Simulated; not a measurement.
# Vibrational modes of CSO

CSO in the trigonal space group R3m. Drawn are three of the zone-centre modes. The arrows give direction and relative size of each atom's displacement. Modes computed with PBEsol by linear response, at the computed lattice constants.

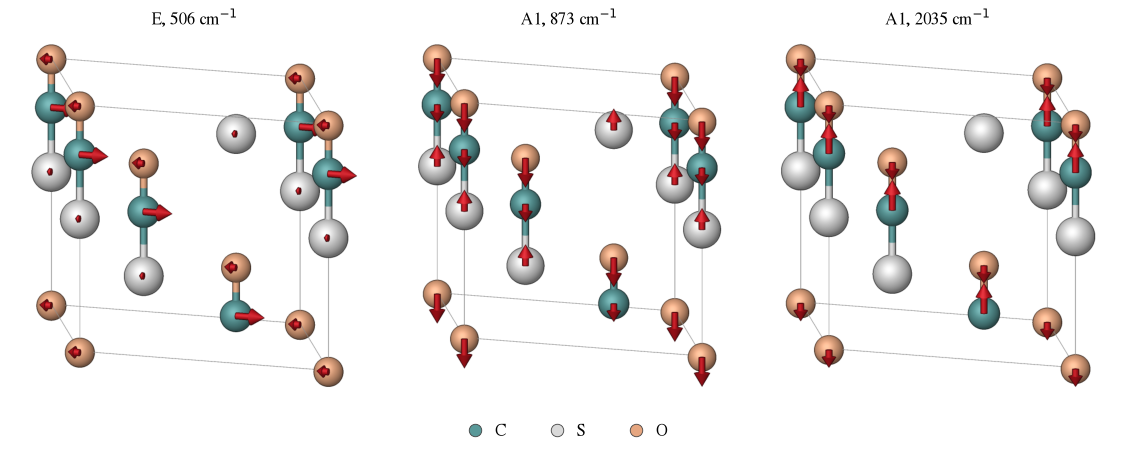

- The E mode at 506 cm⁻¹ is twofold, so the motion can also point elsewhere; in it C has 76 % of the kinetic energy. It is seen in Raman scattering.
- The A1 mode at 873 cm⁻¹: S has 45 % of the kinetic energy. It is seen in Raman scattering.
- The A1 mode at 2035 cm⁻¹: C has 68 % of the kinetic energy. It is active in infrared absorption and Raman scattering.
- The electric field that a polar vibration sets up near the zone centre splits off a longitudinal mode at a higher frequency, which isn't drawn here.

Away from the zone centre this structure has imaginary frequencies with PBEsol, so it isn't stable at this level.

The run says nothing on whether this crystal structure is the stable one.

Run time: 2.2 min on 4 threads of Arm Neoverse V2, shared host (DFPT phonons and Raman tensors, PBEsol, CSO, 3 atoms, k-mesh 6×6×6, cutoff 1142.9 eV).
